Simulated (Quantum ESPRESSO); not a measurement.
# X-ray absorption near the K edge of P

P (space group R3̄m, No. 166), with a = 3.451 Å and c = 9.389 Å. The absorbing P atom has three P at 2.29 Å as nearest neighbours. Quantum ESPRESSO's XSpectra gave the spectrum, with LDA and dipole transitions into the empty bands. One of the 12 atoms of the repeated cell carries a core hole, and the excited electron sits in the lowest empty state. The lines are broadened by a Lorentzian of 0.4 eV half width that widens to 1.75 eV at 25 eV.

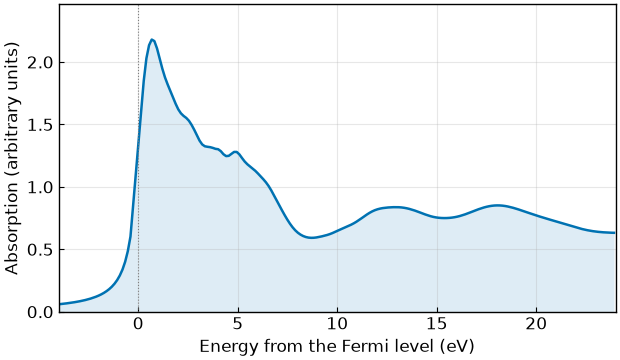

The dipole rule lets the 1s electron go into empty p states of the P atom alone. The strongest maximum lies 0.7 eV above the Fermi level, with others at 4.9 eV, 12.9 eV and 18.1 eV (59 %, 38 % and 39 % of its height). Half of the greatest height is reached at −0.1 eV. Only 6.0 Å part a hole from its images, so a larger cell could change the shape somewhat. The run says nothing on whether this crystal structure is the stable one.

The underlying crystal structure is not the ambient form of P, or its cell was measured under non-ambient conditions.

Values given without a source come from calculations.

Run times and hardware (LDA, P, cutoff 40 Ry), all on 4 MPI ranks of Arm Neoverse V2, shared host:

| program | run | atoms | k-mesh | core hole | wall time |
| --- | --- | --- | --- | --- | --- |
| Quantum ESPRESSO's pw.x | SCF | 2 | 9×9×9 | – | 3.1 s |
| Quantum ESPRESSO's pw.x | SCF | 12 | 5×5×5 | XCH | 38 s |
| Quantum ESPRESSO's xspectra.x | absorption spectrum | 12 | 5×6×6 | XCH | 3.6 min |

Each time is that of one step. Some steps read the files of earlier runs, which need not all be listed here.

[This study's Quantum ESPRESSO runs used version 7.5.]
